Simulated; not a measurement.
## Run report: CH4F2OTi, molecular dynamics (part 1 of 2)

System: CH4F2OTi.
Method: RKS PBE-d3bj/6-31G*.

The geometry comes from this level: PBE0-D4/def2-TZVP. Figures and captions count atoms from 1; the log counts them from 0 in places.

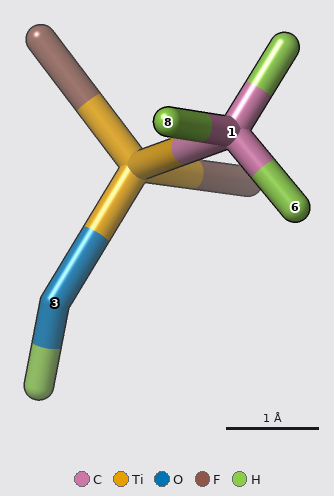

*The starting structure (stick view, seen at an oblique angle; atoms are numbered from 1 in the order of the input). Sticks mark near contacts.*

Bond lengths as drawn: C–H 1.09 Å, C–Ti 2.05 Å, F–Ti 1.76 Å, H–O 0.96 Å and O–Ti 1.77 Å.

### The input
```yaml
crystal:
  periodic: [false, false, false]
  atoms:
    - {symbol: C, position_ang: [-1.211358, 0.344673, -0.326247]}
    - {symbol: Ti, position_ang: [0.778791, -0.126796, -0.230211]}
    - {symbol: O, position_ang: [1.017672, -0.854581, 1.363732]}
    - {symbol: F, position_ang: [1.066793, -1.262994, -1.542641]}
    - {symbol: F, position_ang: [1.643376, 1.388368, -0.442510]}
    - {symbol: H, position_ang: [-1.460421, 1.058822, 0.463231]}
    - {symbol: H, position_ang: [-1.420621, 0.788105, -1.304344]}
    - {symbol: H, position_ang: [-1.805571, -0.564163, -0.198018]}
    - {symbol: H, position_ang: [1.479737, -0.817635, 2.199805]}
basis:
  gaussian: {orbitals: "6-31G*"}
hamiltonian: {xc: {name: PBE}, dispersion: d3bj}
md: {timestep: 0.5 fs, n_steps: 20, ensemble: nvt_nose_hoover, temperature: 1500, initial_velocities: maxwell_boltzmann, seed: 695}
```

Run on 4 threads of Intel Xeon, 15 GiB of memory available, shared host.

Command:
```bash
dft run in.yaml --threads 4 --pin off --events-out ev --progress --plain --max-ram 10444MiB
```

### The program's output
```
Functional definition: PBE
  name "PBE"
  cite "Perdew, Burke & Ernzerhof, Phys. Rev. Lett. 77, 3865 (1996) doi:10.1103/PhysRevLett.77.3865"
  parent pbe
  parameter kappa = 0.804
  parameter beta = 0.06672455060314922
  exchange = pbe_x(kappa = kappa, mu = beta*pi^2/3)
  correlation = pbe_c(beta = beta)
1144 factors; their error is unknown
mean field evaluation 1: about -31670.2493 eV, gradient 9.5e1 eV
mean field evaluation 2: about -31259.9975 eV, gradient 4.7e2 eV
mean field evaluation 4: about -31683.5410 eV, gradient 4.6e1 eV
mean field evaluation 8: about -31687.4617 eV, gradient 3.7e-1 eV
mean field evaluation 16: about -31687.4061 eV, gradient 4.9e-3 eV
mean field -31687.40614220 eV, -1164.4906972304 hartree, gradient 3.2e-5 eV, S^2 0.000000; 0 other end points of the search recorded, 0 dependent functions left out
the calculation of the forces begins
reference -31687.40622576 eV, -1164.4907003013 hartree; 29, 29 occupied and 75, 75 virtual orbitals, 1144 factors
md step     0: t =     0.00 fs  T =  1500.0 K  F+E_penalty+E_count = -31687.56112027 eV  E_kin = 1.357230 eV  conserved = -31686.20389029 eV  (32 SCF iters)
these checks for a lower state are left out or cut short: starts, cluster_reference, orbital_swaps, neighbouring_geometries, increment
1144 factors; their error is unknown
mean field -31687.40149638 eV, -1164.4905264999 hartree, gradient 2.2e-5 eV, S^2 0.000000; 0 other end points of the search recorded, 0 dependent functions left out
[... from here on the field's lines of each further geometry are left out, up to the last ...]
md step     1: t =     0.50 fs  T =  1494.8 K  F+E_penalty+E_count = -31687.55623911 eV  E_kin = 1.352560 eV  conserved = -31686.20367897 eV  (32 SCF iters, 3 dispersion substeps)
md step     2: t =     1.00 fs  T =  1428.1 K  F+E_penalty+E_count = -31687.49450397 eV  E_kin = 1.292197 eV  conserved = -31686.20230800 eV  (32 SCF iters, 3 dispersion substeps)
md step     3: t =     1.50 fs  T =  1321.5 K  F+E_penalty+E_count = -31687.39632369 eV  E_kin = 1.195750 eV  conserved = -31686.20057768 eV  (33 SCF iters, 3 dispersion substeps)
md step     4: t =     2.00 fs  T =  1203.9 K  F+E_penalty+E_count = -31687.28842167 eV  E_kin = 1.089347 eV  conserved = -31686.19908959 eV  (33 SCF iters, 3 dispersion substeps)
md step     5: t =     2.50 fs  T =  1101.1 K  F+E_penalty+E_count = -31687.19437250 eV  E_kin = 0.996285 eV  conserved = -31686.19812104 eV  (33 SCF iters, 3 dispersion substeps)
md step     6: t =     3.00 fs  T =  1030.3 K  F+E_penalty+E_count = -31687.12987016 eV  E_kin = 0.932224 eV  conserved = -31686.19771111 eV  (33 SCF iters, 3 dispersion substeps)
md step     7: t =     3.50 fs  T =   999.1 K  F+E_penalty+E_count = -31687.10172172 eV  E_kin = 0.904039 eV  conserved = -31686.19779108 eV  (33 SCF iters, 3 dispersion substeps)
md step     8: t =     4.00 fs  T =  1006.3 K  F+E_penalty+E_count = -31687.10867901 eV  E_kin = 0.910561 eV  conserved = -31686.19828429 eV  (33 SCF iters, 3 dispersion substeps)
md step     9: t =     4.50 fs  T =  1043.0 K  F+E_penalty+E_count = -31687.14260585 eV  E_kin = 0.943707 eV  conserved = -31686.19913937 eV  (33 SCF iters, 3 dispersion substeps)
md step    10: t =     5.00 fs  T =  1093.6 K  F+E_penalty+E_count = -31687.18944715 eV  E_kin = 0.989483 eV  conserved = -31686.20029717 eV  (33 SCF iters, 3 dispersion substeps)
md step    11: t =     5.50 fs  T =  1137.7 K  F+E_penalty+E_count = -31687.23055270 eV  E_kin = 1.029414 eV  conserved = -31686.20158272 eV  (32 SCF iters, 3 dispersion substeps)
md step    12: t =     6.00 fs  T =  1153.6 K  F+E_penalty+E_count = -31687.24581330 eV  E_kin = 1.043770 eV  conserved = -31686.20261254 eV  (33 SCF iters, 3 dispersion substeps)
md step    13: t =     6.50 fs  T =  1124.8 K  F+E_penalty+E_count = -31687.21985957 eV  E_kin = 1.017736 eV  conserved = -31686.20283012 eV  (33 SCF iters, 3 dispersion substeps)
md step    14: t =     7.00 fs  T =  1049.3 K  F+E_penalty+E_count = -31687.15044543 eV  E_kin = 0.949469 eV  conserved = -31686.20182674 eV  (33 SCF iters, 3 dispersion substeps)
md step    15: t =     7.50 fs  T =   945.2 K  F+E_penalty+E_count = -31687.05410758 eV  E_kin = 0.855272 eV  conserved = -31686.19983092 eV  (33 SCF iters, 3 dispersion substeps)
md step    16: t =     8.00 fs  T =   846.1 K  F+E_penalty+E_count = -31686.96224577 eV  E_kin = 0.765557 eV  conserved = -31686.19782973 eV  (33 SCF iters, 3 dispersion substeps)
md step    17: t =     8.50 fs  T =   785.2 K  F+E_penalty+E_count = -31686.90617054 eV  E_kin = 0.710458 eV  conserved = -31686.19700141 eV  (33 SCF iters, 3 dispersion substeps)
md step    18: t =     9.00 fs  T =   776.9 K  F+E_penalty+E_count = -31686.89939611 eV  E_kin = 0.702964 eV  conserved = -31686.19787982 eV  (33 SCF iters, 3 dispersion substeps)
md step    19: t =     9.50 fs  T =   808.1 K  F+E_penalty+E_count = -31686.92945829 eV  E_kin = 0.731161 eV  conserved = -31686.19992369 eV  (31 SCF iters, 3 dispersion substeps)
the calculation of the forces begins
reference -31686.81350370 eV, -1164.4689181674 hartree; 29, 29 occupied and 75, 75 virtual orbitals, 1144 factors
1144 factors; their error is unknown
mean field evaluation 192: about -31686.8472 eV, gradient 3.1e0 eV
mean field -31686.81342064 eV, -1164.4689151149 hartree, gradient 1.2e-5 eV, S^2 0.000000; 1 other end points of the search recorded, 0 dependent functions left out
the calculation of the forces begins
reference -31686.81350370 eV, -1164.4689181674 hartree; 29, 29 occupied and 75, 75 virtual orbitals, 1144 factors
md step    20: t =    10.00 fs  T =   846.2 K  F+E_penalty+E_count = -31686.96569397 eV  E_kin = 0.765647 eV  conserved = -31686.20187766 eV  (31 SCF iters, 3 dispersion substeps)
```

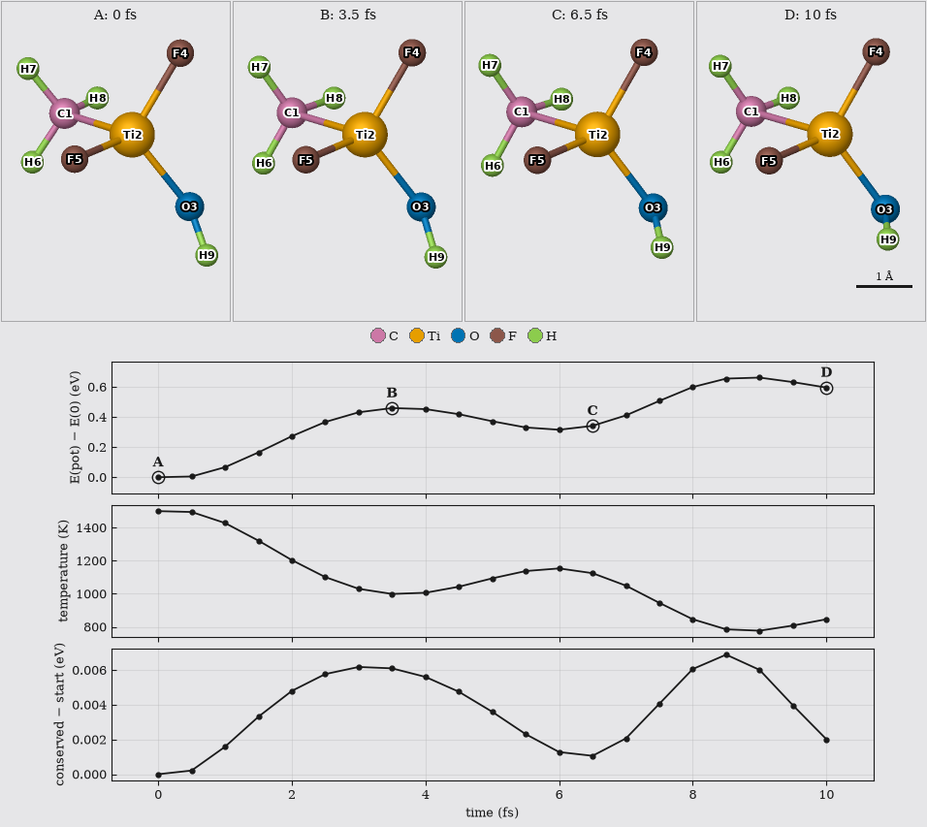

*Frames of the molecular dynamics (ball-and-stick, seen at a tilt) above the curves, on which the letters mark them.*

The trajectory kept here has 21 frames over 10 fs. The temperature starts at 1500 K, ranges from 777 to 1500 K and averages 961 K over the second half. The potential energy ends 0.595 eV above its first value. The conserved quantity stays within 0.0069 eV. After an unweighted best fit of the last frame on the first, the root-mean-square displacement is 0.24 Å, and H9 has moved furthest (0.53 Å).

```
Total energy: -31686.96577703 eV, -1164.4745141090 hartree
Atom 0 at    -1.414617     0.429193    -0.353177 Å, force     3.642667     1.407138     0.319389 eV/Å
Atom 1 at     0.811228    -0.165854    -0.232147 Å, force    -1.741107     2.008457    -0.622321 eV/Å
Atom 2 at     1.028722    -0.848496     1.408463 Å, force     0.848618     0.158042     0.059436 eV/Å
Atom 3 at     1.083765    -1.273946    -1.563605 Å, force     0.049916    -0.117483     0.003920 eV/Å
Atom 4 at     1.653538     1.410064    -0.405309 Å, force    -0.327485    -1.108154     0.124992 eV/Å
Atom 5 at    -1.616108     1.130380     0.469909 Å, force    -0.088941     0.084707    -0.221093 eV/Å
Atom 6 at    -1.445619     0.832662    -1.361733 Å, force    -0.426980     0.266684    -0.308842 eV/Å
Atom 7 at    -1.853799    -0.493333    -0.222168 Å, force    -1.586156    -2.374375     0.187827 eV/Å
Atom 8 at     1.903490    -0.456026     1.671497 Å, force    -0.370533    -0.325015     0.456692 eV/Å
Dipole moment:     0.209683     0.020996     0.194706 e Å
```

### Trajectory as extended XYZ (Å, eV, eV/Å), 21 frames, from step=0 to step=20
```
9
Properties=species:S:1:pos:R:3:forces:R:3 step=0 time_fs=0.0 energy=-31687.56112 temperature=1500.0
C    -1.2114    0.3447   -0.3262    0.1830  -0.0511   0.0174
Ti    0.7788   -0.1268   -0.2302    0.2371   0.0954  -0.1839
O     1.0177   -0.8546    1.3637   -0.4100  -0.2112  -0.5120
F     1.0668   -1.2630   -1.5426    0.0288   0.0264   0.0281
F     1.6434    1.3884   -0.4425    0.0058  -0.0530  -0.0196
H    -1.4604    1.0588    0.4632   -0.1277   0.2381   0.2537
H    -1.4206    0.7881   -1.3043   -0.1118   0.1551  -0.3224
H    -1.8056   -0.5642   -0.1980   -0.2353  -0.2783   0.0409
H     1.4797   -0.8176    2.1998    0.4300   0.0785   0.6977
9
Properties=species:S:1:pos:R:3:forces:R:3 step=1 time_fs=0.5 energy=-31687.55624 temperature=1494.8
C    -1.2234    0.3526   -0.3281    0.1303  -1.1641   0.0690
Ti    0.7808   -0.1293   -0.2301    0.0547   0.2740  -0.2549
O     1.0166   -0.8541    1.3636    0.1620  -0.2028   0.5273
F     1.0676   -1.2634   -1.5437    0.0332   0.0072   0.0145
F     1.6441    1.3901   -0.4407   -0.0228  -0.1274  -0.0092
H    -1.4619    1.0546    0.4620   -0.2406   0.4592   0.4560
H    -1.4111    0.7896   -1.3086   -0.2213   0.1867  -0.4115
H    -1.8178   -0.5908   -0.1896    0.2261   0.5382  -0.1261
H     1.5225   -0.7952    2.1986   -0.1217   0.0291  -0.2652
9
Properties=species:S:1:pos:R:3:forces:R:3 step=2 time_fs=1.0 energy=-31687.49450 temperature=1428.1
C    -1.2353    0.3602   -0.3299    0.1457  -2.0754   0.0887
Ti    0.7827   -0.1318   -0.2299   -0.1164   0.4480  -0.3234
O     1.0156   -0.8537    1.3636    0.7410  -0.1567   1.4200
F     1.0684   -1.2639   -1.5447    0.0377  -0.0123   0.0007
F     1.6448    1.3918   -0.4389   -0.0501  -0.1996   0.0008
H    -1.4640    1.0514    0.4618   -0.3363   0.6454   0.6250
H    -1.4021    0.7916   -1.3139   -0.3135   0.2000  -0.4551
H    -1.8295   -0.6161   -0.1815    0.5724   1.2079  -0.2737
H     1.5651   -0.7727    2.1968   -0.6805  -0.0573  -1.0829
9
Properties=species:S:1:pos:R:3:forces:R:3 step=3 time_fs=1.5 energy=-31687.39632 temperature=1321.5
C    -1.2473    0.3675   -0.3317    0.2134  -2.7526   0.0909
Ti    0.7847   -0.1342   -0.2298   -0.2757   0.6165  -0.3872
O     1.0147   -0.8533    1.3638    1.2573  -0.0894   2.0953
F     1.0692   -1.2644   -1.5457    0.0421  -0.0312  -0.0124
F     1.6455    1.3935   -0.4371   -0.0763  -0.2702   0.0103
H    -1.4669    1.0498    0.4632   -0.4061   0.7739   0.7320
H    -1.3939    0.7940   -1.3203   -0.3879   0.1929  -0.4437
H    -1.8398   -0.6385   -0.1741    0.8104   1.7225  -0.3975
H     1.6059   -0.7503    2.1924   -1.1771  -0.1624  -1.6878
9
Properties=species:S:1:pos:R:3:forces:R:3 step=4 time_fs=2.0 energy=-31687.28842 temperature=1203.9
C    -1.2592    0.3742   -0.3335    0.3124  -3.1935   0.0962
Ti    0.7866   -0.1366   -0.2297   -0.4232   0.7787  -0.4450
O     1.0139   -0.8529    1.3643    1.6776  -0.0151   2.5487
F     1.0700   -1.2648   -1.5467    0.0461  -0.0492  -0.0243
F     1.6462    1.3951   -0.4353   -0.1018  -0.3396   0.0194
H    -1.4708    1.0500    0.4662   -0.4448   0.8285   0.7545
H    -1.3866    0.7969   -1.3278   -0.4460   0.1659  -0.3752
H    -1.8482   -0.6569   -0.1676    0.9575   2.0949  -0.4971
H     1.6440   -0.7283    2.1839   -1.5779  -0.2707  -2.0772
9
Properties=species:S:1:pos:R:3:forces:R:3 step=5 time_fs=2.5 energy=-31687.19437 temperature=1101.1
C    -1.2710    0.3802   -0.3353    0.4268  -3.4151   0.1223
Ti    0.7885   -0.1390   -0.2296   -0.5590   0.9337  -0.4960
O     1.0135   -0.8525    1.3651    1.9915   0.0566   2.8041
F     1.0708   -1.2653   -1.5477    0.0496  -0.0659  -0.0347
F     1.6468    1.3967   -0.4335   -0.1265  -0.4079   0.0282
H    -1.4757    1.0522    0.4711   -0.4512   0.8038   0.6825
H    -1.3804    0.8002   -1.3361   -0.4903   0.1221  -0.2555
H    -1.8542   -0.6702   -0.1623    1.0315   2.3439  -0.5741
H     1.6783   -0.7070    2.1705   -1.8723  -0.3713  -2.2768
```

Run time: the run behind this (9 atoms in its input) took 16 s on 4 threads of Intel Xeon 6975P-C. The machine was shared, and the program was a development build.
